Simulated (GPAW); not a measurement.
# Structure of PbSe

Clausthalite (PbSe) (space group Fm3̄m, No. 225), a = 6.210 Å. The picture shows the structure after relaxing cell and atoms with PBE in GPAW.

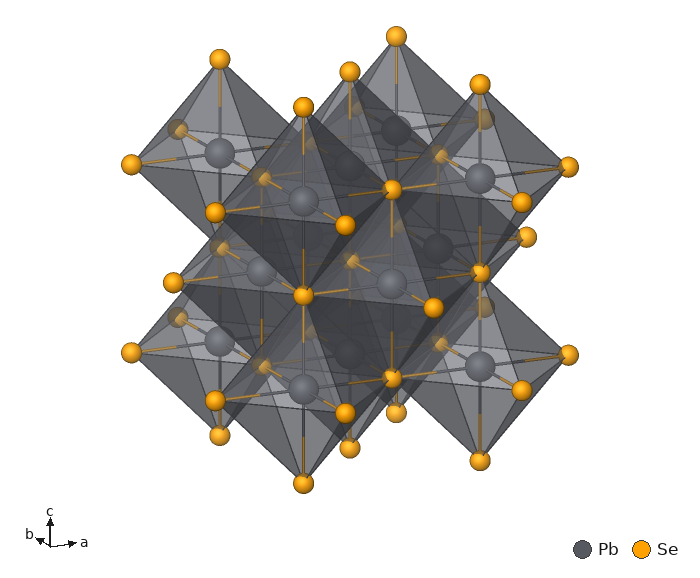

The Pb atoms sit inside the shaded polyhedra. The frame is the conventional cell. Atoms beyond the cell are drawn where they complete the neighbours of those inside.

Around each Pb lie six Se, at the corners of a regular octahedron, 3.10 Å away. The PbSe₆ octahedra share edges and corners with one another. Each Se is bound to six Pb. The bonds link all atoms into one three-dimensional net.

The conventional cell holds 4 formula units in 239.4 Å³, which makes a density of 7.94 g/cm³. The relaxed cell's volume is 4.4 % larger than the measured one.

The run (GPAW, relaxation, PBE, PbSe, 2 atoms, k-mesh 8×8×8, cutoff 700 eV) took 30 s on 4 MPI ranks of Arm Neoverse V1, shared host.
